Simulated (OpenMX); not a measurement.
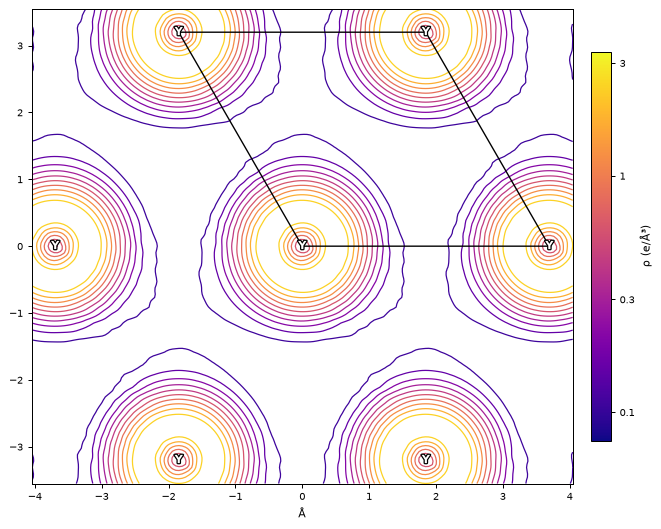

Y. Valence pseudo-density on the (001) plane of the conventional cell.

Space group P6₃/mmc.

Computed with Kohn-Sham DFT of a periodic cell, PBE, OpenMX 2013 PBE set in OpenMX.

Core electrons are replaced by pseudopotentials, and the valence fields are smoothed inside the atomic spheres.

Q: What do the fields say about this system?

A:
- The section cuts through Y sites.
- Y–Y (3.70 Å): the density is about 0.09 e/Å³ at the midpoint.
- Between the atoms the lowest density in this plane is 0.08 e/Å³.

Time and hardware: the PBE single point behind this (2 atoms in its input) needed 2.7 min of wall time on one thread of Intel Xeon Platinum 8375C (Ice Lake). The host was shared, so the time is rough.
